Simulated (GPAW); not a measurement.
KAgF3 (Cmmm), F K edge of atom 3, with 2 Ag at 2.08 Å (linear, site symmetry mmm). Method: GPAW, PBE, excited-electron core hole (neutral cell), 10-atom cell with 6.1 Å between holes, 5×5×5 k points, dipole transitions, Gaussian full width 0.9 eV up to 4 eV, rising linearly to 3.5 eV at 25 eV.

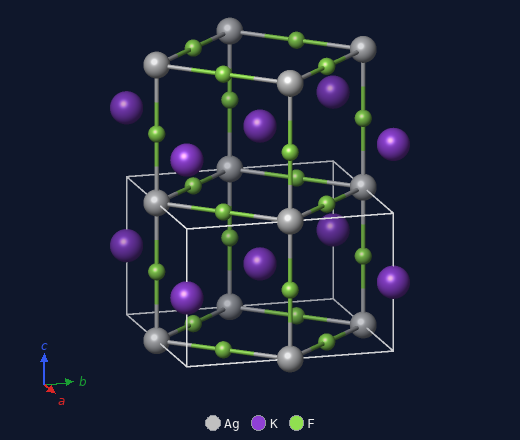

The structure (silver light grey, potassium purple, fluorine green). 1×1×2 conventional cells are drawn. Some periodic images of atoms are drawn too.

```xyz
5
Lattice="3.0930 -3.1350 0.0000 3.0930 3.1350 0.0000 0.0000 0.0000 4.1500" Properties=species:S:1:pos:R:3 pbc="T T T"
Ag    3.0930    0.0000    0.0000
K     0.0000    0.0000    2.0750
F     3.0930    0.0000    2.0750
F     1.5465    1.5675    0.0000
F     1.5465   -1.5675    0.0000
```

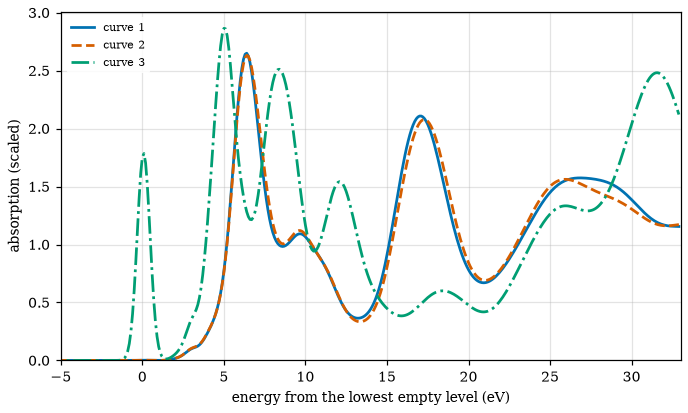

Energy from the lowest empty level; a common scale on which the isotropic spectrum has a mean of 1 over the first 20 eV.

Question: The curves are for the electric vector along different Cartesian axes of the cell as given, averaged over the symmetry-equivalent atoms. Which is which?

Curve 1: along y, main maxima 6.4 eV (2.65), 9.7 eV (1.09) and 17.1 eV (2.11). Curve 2: along x, main maxima 6.4 eV (2.63), 9.6 eV (1.12) and 17.3 eV (2.08). Curve 3: along z, main maxima 0.1 eV (1.78), 5.0 eV (2.86) and 8.4 eV (2.51). A K edge sees empty p states on the absorber. Each direction probes the empty orbitals that point along it. The primitive cell holds an odd number of electrons, so a spin-paired run has to come out metallic; that is right for a metal, but some such compounds are magnetic or distorted insulators. The crystal has 2 inequivalent F sites and not all are shown here, while a measurement adds them all.

Wall times of the underlying runs (GPAW, PBE, KAgF3, cutoff 500 eV), all on 4 MPI ranks of Arm Neoverse V1, shared host:

| run | atoms | k-mesh | spectrum's k-mesh | empty bands | core hole | wall time |
| --- | --- | --- | --- | --- | --- | --- |
| SCF | 5 | 6×6×6 | – | – | – | 20 s |
| core-level spectrum | 10 | 4×4×4 | 5×5×5 | 99 | XCH | 98 s |

[Banner, clock and machine lines of the logs are left out without a mark of their own.]

[Logs are printed without paths, hosts, clocks, repeated set-up lines and the standing remarks that a program may print on its own settings, such as how far it seeks lower states.]

[Hosts, paths, dates, database ids (printed as entryN), source tags and the programs' standing remarks are cut or masked in the printed files.]

[Lists of maxima count a maximum above −3 eV only where it reaches 4 % of the highest in the window and stands out from its surroundings by 2 % of it (1.5 % where it reaches 55 %); shoulders and weaker maxima are passed over, and of the rest the first, up to two pre-edge ones and the few strongest are named.]
